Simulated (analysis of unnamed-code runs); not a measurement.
# A hopping polaron: hole on O in CdWO₄

In CdWO₄ (P2/c) one electron was removed, and the hole traps itself on an O atom with the lattice distorted round it. The picture follows the energy (PBEsol+U, 72 atoms) while all atoms move in a straight line from the structure with the hole on one atom to that with it on another, 2.9 Å away, keeping the lowest state found at each point.

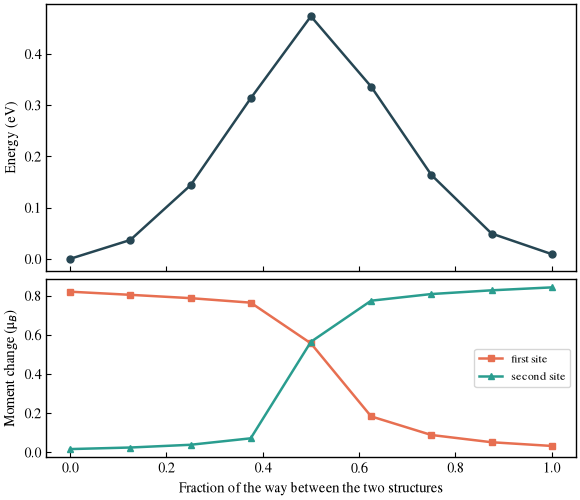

The energy rises to 0.47 eV halfway, and both ends are alike. At the start the hole sits on the first O atom, whose moment differs from that in the host by 0.82 μB; at the end it sits on the second. At the top both atoms share it (0.56 and 0.56 μB). The straight line between the structures isn't the lowest path, and only a few of its points were run, so this is a rough figure for the barrier. Both the trapping and the barrier depend on the U that was chosen.

Unless a measurement is named, the values are calculated.

Wall times in the study that this comes from, which may hold more runs than are used here (CdWO4, 72 atoms, k-mesh 1×1×1, cutoff 420 eV), all on 8 threads of Arm Neoverse V1, shared host:

| run | level | charge | runs | wall time |
| --- | --- | --- | --- | --- |
| relaxation of atoms | PBEsol+U | 0 | 1 | 48 s |
| relaxation of atoms | PBEsol+U, spin-polarised | +1 | 2 | 2.2 to 3.4 min each |
| SCF, from a saved state | PBEsol+U, spin-polarised | +1 | 10 | 24 s to 3.2 min each |
| SCF | PBEsol+U, spin-polarised | +1 | 1 | 45 s |

Each time is that of one step. Some steps read the files of earlier runs, which need not all be listed here.
